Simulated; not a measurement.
# CH3+ (triplet): correlated methods under varied settings at distance C1–H3 = 2.041 Å

Aim: run CH3+ (triplet) at one geometry under a spread of methods and options, and see what each costs and gives.

Program: an electronic-structure code, Gaussian basis. Level of theory: the settings change from run to run. These are calculated values, not measurements.

14 further runs of the same task are left out: 11 that didn't finish, 3 set aside as unsound or not needed.

### Step 1. The system

The geometry derives from a PBE0/def2-TZVP stationary point (not a proven minimum). One bond is set to the value named and the two fragments are kept rigid.

4 atoms, charge 1, spin multiplicity 3.

Atoms are counted from 1 here; the program's logs count them from 0.

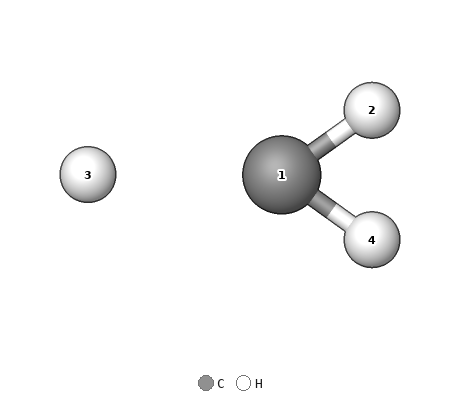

The geometry (carbon grey, hydrogen white); atoms are numbered from 1 in the order of the file.

### Step 2. BCCD on ROHF/6-31G*

The input, in.yaml:

```yaml
crystal:
  periodic: [false, false, false]
  atoms:
    - {symbol: C, position_ang: [0.000000, 0.000000, -0.009448]}
    - {symbol: H, position_ang: [0.000000, 0.683459, -0.959483]}
    - {symbol: H, position_ang: [0.000000, 0.000000, 2.031552]}
    - {symbol: H, position_ang: [0.000000, -0.683459, -0.959483]}
basis:
  gaussian: {orbitals: "6-31G*"}
total_charge: 1
magnetization: {spin_polarized: false, initial_magnetization: 2}
correlation: {method: bccd, electrons: outside_noble_gas, diis_vectors: 4}
output: {forces: true}
```

Run with:

```console
> dft run in.yaml --threads 1 --pin off --events-out ev --progress --plain --max-ram 2393MiB
```

Log:

```text
Functional definition: HF
  name "HF"
  cite "Fock, Z. Phys. 61, 126 (1930) doi:10.1007/BF01340294"
  parent pbe
  exchange = exact_x
  correlation = 0
238 factors; integrals over basis functions are off by at most 7.8e-4 eV
mean field evaluation 1: about -1057.3586 eV, gradient 1.9e1 eV
mean field evaluation 2: about -1057.3626 eV, gradient 1.9e1 eV
mean field evaluation 4: about -1058.0452 eV, gradient 1.0e1 eV
mean field evaluation 8: about -1058.8944 eV, gradient 4.0e-1 eV
mean field evaluation 16: about -1058.6447 eV, gradient 7.5e0 eV
mean field evaluation 32: about -1057.8801 eV, gradient 2.9e-4 eV
mean field evaluation 64: about -1059.3410 eV, gradient 1.4e-1 eV
mean field evaluation 96: about -1057.8802 eV, gradient 8.7e-2 eV
mean field evaluation 128: about -1057.8801 eV, gradient 6.4e-3 eV
mean field evaluation 160: about -1057.7703 eV, gradient 2.7e0 eV
mean field evaluation 192: about -1059.3408 eV, gradient 2.0e-1 eV
mean field evaluation 224: about -1053.1849 eV, gradient 5.8e-2 eV
mean field -1059.34094443 eV, -38.9300616609 hartree, gradient 1.5e-6 eV, S^2 2.000000; 10 other end points of the search recorded, 0 dependent functions left out
mean field evaluation 256: about -1057.3546 eV, gradient 1.5e1 eV
mean field evaluation 288: about -1058.2330 eV, gradient 1.7e-1 eV
mean field evaluation 320: about -1058.6274 eV, gradient 1.3e0 eV
mean field evaluation 352: about -1058.8946 eV, gradient 1.2e-1 eV
determinant -1059.34094443 eV, -38.9300616609 hartree, with singles and doubles -1062.05549670 eV, -39.0298196166 hartree
determinant -1058.89478524 eV, -38.9136656129 hartree, with singles and doubles -1062.82834102 eV, -39.0582211215 hartree
determinant -1058.07358245 eV, -38.8834869669 hartree, with singles and doubles -1061.37642612 eV, -39.0048642333 hartree
determinant -1057.88008063 eV, -38.8763759064 hartree, with singles and doubles -1060.99107572 eV, -38.9907028671 hartree
determinant -1058.51417052 eV, -38.8996782798 hartree, with singles and doubles -1062.83266941 eV, -39.0583801869 hartree
determinant -1058.51417052 eV, -38.8996782798 hartree, with singles and doubles -1062.83673031 eV, -39.0585294224 hartree
determinant -1058.89478524 eV, -38.9136656129 hartree, with singles and doubles -1062.83162580 eV, -39.0583418349 hartree
unrestricted determinant -1060.16017030 eV, -38.9601676561 hartree, S^2 2.6619
1 core orbitals not correlated: weight in the atoms' cores, before any rotation towards them, 1.000 or more for the frozen orbitals, at most 0.000 for the correlated occupied ones
reference -1058.89478524 eV, -38.9136656129 hartree; 4, 2 occupied and 16, 18 virtual orbitals, 238 factors
second order -2.84097217 eV of doubles, -0.11657118 eV of singles
cycle   1  -3.97561652 eV  change   -3.9e-2 eV  update   2.8e-2
cycle   2  -3.97494360 eV  change    6.7e-4 eV  update   1.4e-2
cycle   3  -3.97408343 eV  change    8.6e-4 eV  update   1.1e-2
cycle   4  -3.96682192 eV  change    7.3e-3 eV  update   6.7e-3
cycle   5  -3.96616148 eV  change    6.6e-4 eV  update   3.8e-3
cycle   6  -3.96402978 eV  change    2.1e-3 eV  update   2.0e-3
cycle   7  -3.96300777 eV  change    1.0e-3 eV  update   1.4e-3
cycle   8  -3.96104928 eV  change    2.0e-3 eV  update   8.1e-4
cycle   9  -3.95973579 eV  change    1.3e-3 eV  update   4.4e-4
cycle  10  -3.95907887 eV  change    6.6e-4 eV  update   2.1e-4
cycle  11  -3.95896954 eV  change    1.1e-4 eV  update   5.9e-5
cycle  12  -3.95897555 eV  change   -6.0e-6 eV  update   3.2e-5
cycle  13  -3.95898561 eV  change   -1.0e-5 eV  update   2.0e-5
cycle  14  -3.95899777 eV  change   -1.2e-5 eV  update   1.2e-5
cycle  15  -3.95900347 eV  change   -5.7e-6 eV  update   7.1e-6
cycle  16  -3.95900023 eV  change    3.2e-6 eV  update   4.4e-6
cycle  17  -3.95899606 eV  change    4.2e-6 eV  update   3.2e-6
cycle  18  -3.95899233 eV  change    3.7e-6 eV  update   2.0e-6
cycle  19  -3.95898953 eV  change    2.8e-6 eV  update   1.2e-6
cycle  20  -3.95898867 eV  change    8.6e-7 eV  update   5.4e-7
cycle  21  -3.95898826 eV  change    4.1e-7 eV  update   3.1e-7
the calculation of the forces begins
Total energy: -1062.85377350 eV, -39.0591557478 hartree
Atom 0 at     0.000000     0.000000    -0.009448 Å, force     0.000000    -0.000000     3.082158 eV/Å
Atom 1 at     0.000000     0.683459    -0.959483 Å, force    -0.000000     0.248453    -0.015720 eV/Å
Atom 2 at     0.000000     0.000000     2.031552 Å, force     0.000000     0.000000    -3.050718 eV/Å
Atom 3 at     0.000000    -0.683459    -0.959483 Å, force     0.000000    -0.248453    -0.015720 eV/Å
Dipole moment:    -0.000000     0.000000    -0.096443 e Å
```

It took 0.87 s on 1 thread of Intel Xeon Platinum 8488C, shared host.

From the report: correlation -3.9590 eV; largest double amplitude 0.18.

### Step 3. CASCI(4,4)/STO-3G

in.yaml, as its differences from that of step 2:

```diff
@@ -8,6 +8,5 @@
 basis:
-  gaussian: {orbitals: "6-31G*"}
+  gaussian: {orbitals: STO-3G}
 total_charge: 1
 magnetization: {spin_polarized: false, initial_magnetization: 2}
-correlation: {method: bccd, electrons: outside_noble_gas, diis_vectors: 4}
-output: {forces: true}
+correlation: {active_space: {window: {electrons: 4, orbitals: 4}, fixed_orbitals: true}}
```

Launched as before.

Log:

```text
Functional definition: HF
  name "HF"
  cite "Fock, Z. Phys. 61, 126 (1930) doi:10.1007/BF01340294"
  parent pbe
  exchange = exact_x
  correlation = 0
98 factors; integrals over basis functions are off by at most 9.1e-6 eV
mean field evaluation 1: about -1043.9720 eV, gradient 1.2e1 eV
mean field evaluation 2: about -1043.9771 eV, gradient 1.2e1 eV
mean field evaluation 4: about -1044.2152 eV, gradient 9.6e0 eV
mean field evaluation 8: about -1045.1085 eV, gradient 2.5e0 eV
mean field evaluation 16: about -1045.1505 eV, gradient 3.1e-6 eV
mean field evaluation 32: about -1044.9113 eV, gradient 7.5e-1 eV
mean field evaluation 64: about -1046.5119 eV, gradient 7.2e-1 eV
mean field -1046.51548327 eV, -38.4587346564 hartree, gradient 4.5e-7 eV, S^2 2.000000; 10 other end points of the search recorded, 0 dependent functions left out
reference -1046.51548327 eV, -38.4587346564 hartree; 5, 3 occupied and 3, 5 virtual orbitals, 98 factors
state -1047.05020154 eV, -38.4783851904 hartree
Total energy: -1047.05020154 eV, -38.4783851904 hartree
```

It took 0.09 s on 1 thread of Intel Xeon Platinum 8488C, shared host.

From the report: 10 determinants; active occupations 1.61, 1.00, 1.00, 0.39.

### Step 4. HF/aug-cc-pVDZ

The input, in.yaml:

```yaml
crystal:
  periodic: [false, false, false]
  atoms:
    - {symbol: C, position_ang: [0.000000, 0.000000, -0.009448]}
    - {symbol: H, position_ang: [0.000000, 0.683459, -0.959483]}
    - {symbol: H, position_ang: [0.000000, 0.000000, 2.031552]}
    - {symbol: H, position_ang: [0.000000, -0.683459, -0.959483]}
basis:
  gaussian: {orbitals: aug-cc-pVDZ}
total_charge: 1
magnetization: {spin_polarized: true, initial_magnetization: 2}
hamiltonian: {xc: hf}
output: {forces: true, orbitals: {seedname: orbitals}}
```

Same command.

Log:

```text
Functional definition: HF
  name "HF"
  cite "Fock, Z. Phys. 61, 126 (1930) doi:10.1007/BF01340294"
  parent pbe
  exchange = exact_x
  correlation = 0
490 factors; integrals over basis functions are off by at most 1.2e-3 eV
mean field evaluation 1: about -1057.3981 eV, gradient 1.7e1 eV
mean field evaluation 2: about -1057.3982 eV, gradient 1.7e1 eV
mean field evaluation 4: about -1059.7288 eV, gradient 2.4e0 eV
mean field evaluation 8: about -1059.3193 eV, gradient 1.1e0 eV
mean field evaluation 16: about -1060.6503 eV, gradient 2.2e-3 eV
mean field evaluation 32: about -1058.5960 eV, gradient 6.8e-1 eV
mean field -1060.65028610 eV, -38.9781790798 hartree, gradient 2.4e-5 eV, S^2 2.659084; 4 other end points of the search recorded, 0 dependent functions left out
the calculation of the forces begins
reference -1060.65028610 eV, -38.9781790798 hartree; 5, 3 occupied and 45, 47 virtual orbitals, 490 factors
Total energy: -1060.65028610 eV, -38.9781790798 hartree
Atom 0 at     0.000000     0.000000    -0.009448 Å, force     0.000000     0.000000     2.159564 eV/Å
Atom 1 at     0.000000     0.683459    -0.959483 Å, force    -0.000000    -0.026373    -0.171527 eV/Å
Atom 2 at     0.000000     0.000000     2.031552 Å, force    -0.000000    -0.000000    -1.816509 eV/Å
Atom 3 at     0.000000    -0.683459    -0.959483 Å, force    -0.000000     0.026373    -0.171527 eV/Å
Dipole moment:     0.000000     0.000000    -0.222338 e Å
```

Run time: 0.45 s. Hardware: 1 thread of Intel Xeon Platinum 8488C, shared host.

From the report: ⟨S²⟩ of the determinant 2.659 (pure triplet: 2.00). The determinant is far from a pure spin state, so its energy mixes those of several spin states (harmless only where they are near-degenerate, as at dissociation).

### Step 5. CISDT/STO-3G

The input, in.yaml:

```yaml
crystal:
  periodic: [false, false, false]
  atoms:
    - {symbol: C, position_ang: [0.000000, 0.000000, -0.009448]}
    - {symbol: H, position_ang: [0.000000, 0.683459, -0.959483]}
    - {symbol: H, position_ang: [0.000000, 0.000000, 2.031552]}
    - {symbol: H, position_ang: [0.000000, -0.683459, -0.959483]}
basis:
  gaussian: {orbitals: STO-3G}
total_charge: 1
magnetization: {spin_polarized: false, initial_magnetization: 2}
correlation: {active_space: {ras: {orbitals: [2, 2, 3], electrons: 6, max_holes: 3, max_particles: 3}, fixed_orbitals: true}}
output: {forces: true}
```

The command is unchanged.

Log:

```text
Functional definition: HF
  name "HF"
  cite "Fock, Z. Phys. 61, 126 (1930) doi:10.1007/BF01340294"
  parent pbe
  exchange = exact_x
  correlation = 0
98 factors; integrals over basis functions are off by at most 9.1e-6 eV
mean field evaluation 1: about -1043.9720 eV, gradient 1.2e1 eV
mean field evaluation 2: about -1043.9771 eV, gradient 1.2e1 eV
mean field evaluation 4: about -1044.2152 eV, gradient 9.6e0 eV
mean field evaluation 8: about -1045.1085 eV, gradient 2.5e0 eV
mean field evaluation 16: about -1045.1505 eV, gradient 3.1e-6 eV
mean field evaluation 32: about -1044.9113 eV, gradient 7.5e-1 eV
mean field evaluation 64: about -1046.5119 eV, gradient 7.2e-1 eV
mean field -1046.51548327 eV, -38.4587346564 hartree, gradient 4.5e-7 eV, S^2 2.000000; 10 other end points of the search recorded, 0 dependent functions left out
reference -1046.51548327 eV, -38.4587346564 hartree; 5, 3 occupied and 3, 5 virtual orbitals, 98 factors
state -1048.39561929 eV, -38.5278283808 hartree
the calculation of the forces begins
Total energy: -1048.39561929 eV, -38.5278283808 hartree
Atom 0 at     0.000000     0.000000    -0.009448 Å, force    -0.000000    -0.000000     5.485988 eV/Å
Atom 1 at     0.000000     0.683459    -0.959483 Å, force     0.000000     1.587883    -1.126691 eV/Å
Atom 2 at     0.000000     0.000000     2.031552 Å, force     0.000000    -0.000000    -3.232605 eV/Å
Atom 3 at     0.000000    -0.683459    -0.959483 Å, force     0.000000    -1.587883    -1.126691 eV/Å
Dipole moment:     0.000000    -0.000000    -0.268246 e Å
```

Run time: 0.12 s. Hardware: 1 thread of Intel Xeon Platinum 8488C, shared host.

From the report: 236 determinants.

### Step 6. CCSD(T)/def2-TZVP

The input, in.yaml:

```yaml
crystal:
  periodic: [false, false, false]
  atoms:
    - {symbol: C, position_ang: [0.000000, 0.000000, -0.009448]}
    - {symbol: H, position_ang: [0.000000, 0.683459, -0.959483]}
    - {symbol: H, position_ang: [0.000000, 0.000000, 2.031552]}
    - {symbol: H, position_ang: [0.000000, -0.683459, -0.959483]}
basis:
  gaussian: {orbitals: def2-TZVP}
total_charge: 1
magnetization: {spin_polarized: true, initial_magnetization: 2}
hamiltonian: {xc: {name: PBE}}
correlation: {method: ccsd_t, electrons: outside_noble_gas, diis_vectors: 12}
output: {forces: true}
```

Launched as before.

Log:

```text
Functional definition: PBE
  name "PBE"
  cite "Perdew, Burke & Ernzerhof, Phys. Rev. Lett. 77, 3865 (1996) doi:10.1103/PhysRevLett.77.3865"
  parent pbe
  parameter kappa = 0.804
  parameter beta = 0.06672455060314922
  exchange = pbe_x(kappa = kappa, mu = beta*pi^2/3)
  correlation = pbe_c(beta = beta)
344 factors; integrals over basis functions are off by at most 2.0e-3 eV
mean field evaluation 1: about -1055.6399 eV, gradient 3.8e1 eV
mean field evaluation 2: about -1055.6404 eV, gradient 3.8e1 eV
mean field evaluation 4: about -1062.2728 eV, gradient 1.0e1 eV
mean field evaluation 8: about -1062.2728 eV, gradient 1.0e1 eV
mean field evaluation 16: about -1065.6150 eV, gradient 4.5e-1 eV
mean field evaluation 32: about -1064.3741 eV, gradient 1.8e-6 eV
mean field evaluation 64: about -1064.6464 eV, gradient 2.5e0 eV
mean field evaluation 96: about -1062.0241 eV, gradient 1.7e0 eV
mean field -1065.62375355 eV, -39.1609506371 hartree, gradient 3.2e-6 eV, S^2 2.220173; 8 other end points of the search recorded, 0 dependent functions left out
1 core orbitals not correlated: weight in the atoms' cores, before any rotation towards them, 1.000 or more for the frozen orbitals, at most 0.000 for the correlated occupied ones
reference -1060.15355163 eV, -38.9599244246 hartree; 4, 2 occupied and 44, 46 virtual orbitals, 344 factors
second order -3.29611028 eV of doubles, -0.26375111 eV of singles
cycle   1  -3.83291667 eV  change   -2.7e-1 eV  update   4.8e-2
cycle   2  -3.98367545 eV  change   -1.5e-1 eV  update   2.4e-2
cycle   3  -4.01343599 eV  change   -3.0e-2 eV  update   1.7e-2
cycle   4  -4.04649774 eV  change   -3.3e-2 eV  update   1.4e-2
cycle   5  -4.06713628 eV  change   -2.1e-2 eV  update   8.6e-3
cycle   6  -4.07287938 eV  change   -5.7e-3 eV  update   4.0e-3
cycle   7  -4.07605582 eV  change   -3.2e-3 eV  update   1.8e-3
cycle   8  -4.07653806 eV  change   -4.8e-4 eV  update   7.9e-4
cycle   9  -4.07687083 eV  change   -3.3e-4 eV  update   4.4e-4
cycle  10  -4.07720300 eV  change   -3.3e-4 eV  update   2.1e-4
cycle  11  -4.07722480 eV  change   -2.2e-5 eV  update   7.5e-5
cycle  12  -4.07724673 eV  change   -2.2e-5 eV  update   2.0e-5
cycle  13  -4.07724935 eV  change   -2.6e-6 eV  update   8.0e-6
cycle  14  -4.07724740 eV  change    2.0e-6 eV  update   4.7e-6
cycle  15  -4.07724729 eV  change    1.1e-7 eV  update   2.8e-6
cycle  16  -4.07724636 eV  change    9.3e-7 eV  update   1.1e-6
cycle  17  -4.07724641 eV  change   -4.8e-8 eV  update   3.5e-7
perturbative correction -0.15191339 eV, -0.0055827141 hartree
the calculation of the forces begins
Total energy: -1064.38271143 eV, -39.1153431805 hartree
Atom 0 at     0.000000     0.000000    -0.009448 Å, force    -0.000000     0.000000     3.789768 eV/Å
Atom 1 at     0.000000     0.683459    -0.959483 Å, force    -0.000000     0.046994    -0.266084 eV/Å
Atom 2 at     0.000000     0.000000     2.031552 Å, force     0.000000    -0.000000    -3.257600 eV/Å
Atom 3 at     0.000000    -0.683459    -0.959483 Å, force    -0.000000    -0.046994    -0.266084 eV/Å
Dipole moment:     0.000000     0.000000     0.008994 e Å
```

It took 4.8 s on 1 thread of Intel Xeon Platinum 8488C, shared host.

From the report: ⟨S²⟩ of the determinant 2.220 (pure triplet: 2.00); correlation -4.2292 eV; T1 0.019; largest double amplitude 0.17. The orbitals are Kohn-Sham ones, so correlation energy and T1 don't compare with those on Hartree-Fock orbitals.

### Step 7. NEVPT2(4,8)/cc-pVDZ

The input, in.yaml:

```yaml
crystal:
  periodic: [false, false, false]
  atoms:
    - {symbol: C, position_ang: [0.000000, 0.000000, -0.009448]}
    - {symbol: H, position_ang: [0.000000, 0.683459, -0.959483]}
    - {symbol: H, position_ang: [0.000000, 0.000000, 2.031552]}
    - {symbol: H, position_ang: [0.000000, -0.683459, -0.959483]}
basis:
  gaussian: {orbitals: cc-pVDZ, fitting: {mean_field: def2-universal-jkfit}}
total_charge: 1
magnetization: {spin_polarized: false, initial_magnetization: 2}
hamiltonian: {pseudopotentials: {relativity: none}}
correlation: {method: sc_nevpt2, electrons: outside_noble_gas, active_space: {window: {electrons: 4, orbitals: 8}}}
output: {forces: true}
```

The command is unchanged.

Log:

```text
Functional definition: HF
  name "HF"
  cite "Fock, Z. Phys. 61, 126 (1930) doi:10.1007/BF01340294"
  parent pbe
  exchange = exact_x
  correlation = 0
129 factors; integrals over basis functions are off by at most 5.8e-1 eV
mean field evaluation 1: about -1057.7526 eV, gradient 1.9e1 eV
mean field evaluation 2: about -1055.2118 eV, gradient 2.2e1 eV
mean field evaluation 4: about -1058.8237 eV, gradient 7.6e0 eV
mean field evaluation 8: about -1059.3405 eV, gradient 1.6e-2 eV
mean field evaluation 16: about -1058.3536 eV, gradient 2.5e-2 eV
mean field evaluation 32: about -1058.3536 eV, gradient 1.1e-6 eV
mean field -1059.65735911 eV, -38.9416896858 hartree, gradient 1.1e-6 eV, S^2 2.000000; 11 other end points of the search recorded, 0 dependent functions left out
reference -1059.65735911 eV, -38.9416896858 hartree; 5, 3 occupied and 24, 26 virtual orbitals, 129 factors
state -1061.51587145 eV, -39.0099887543 hartree
state -1061.51587145 eV, -39.0099887543 hartree; corrected -1063.24504307 eV, -39.0735346395 hartree
the calculation of the forces begins
WARN: the results are in doubt because the forces break the atoms' symmetry
Total energy: -1063.24504307 eV, -39.0735346395 hartree
Atom 0 at     0.000000     0.000000    -0.009448 Å, force    -0.045241     0.000000     3.682517 eV/Å
Atom 1 at     0.000000     0.683459    -0.959483 Å, force     0.015436     0.047731    -0.265724 eV/Å
Atom 2 at     0.000000     0.000000     2.031552 Å, force     0.014370    -0.000000    -3.151068 eV/Å
Atom 3 at     0.000000    -0.683459    -0.959483 Å, force     0.015436    -0.047731    -0.265724 eV/Å
Dipole moment:    -0.002379     0.000000    -0.046488 e Å
In doubt: the forces break the atoms' symmetry
```

Run time: 4.7 s. Hardware: 1 thread of Intel Xeon Platinum 8488C, shared host.

From the report: 390 determinants; active occupations 1.76, 1.00, 0.99, 0.23, 0.01, 0.01, 0.01, 0.00. Mind the lines of doubt at the end of the log.

### Step 8. All runs side by side

 † marks a result that the program doubts.

```
                              level         correlated  functions  energy (eV)    time
                BCCD on ROHF/6-31G*  outside noble gas         21   -1062.8538  0.87 s
                  CASCI(4,4)/STO-3G                             8   -1047.0502  0.09 s
                     HF/aug-cc-pVDZ                            50   -1060.6503  0.45 s
                       CISDT/STO-3G  outside noble gas          8   -1048.3956  0.12 s
CCSD(T)/def2-TZVP (on PBE orbitals)  outside noble gas         49   -1064.3827   4.8 s
              NEVPT2(4,8)/cc-pVDZ †  outside noble gas         29   -1063.2450   4.7 s
```

### Step 9. Results

```
quantity                                       value
    runs                                           6
quickest                   CASCI(4,4)/STO-3G, 0.09 s
 slowest  CCSD(T)/def2-TZVP (on PBE orbitals), 4.8 s
```

In words: Total energies in different bases, with other cores or another treatment of relativity can't be set against each other. CCSD(T)/def2-TZVP (on PBE orbitals) took 54 times as long as CASCI(4,4)/STO-3G; the jobs differ in more than the method.
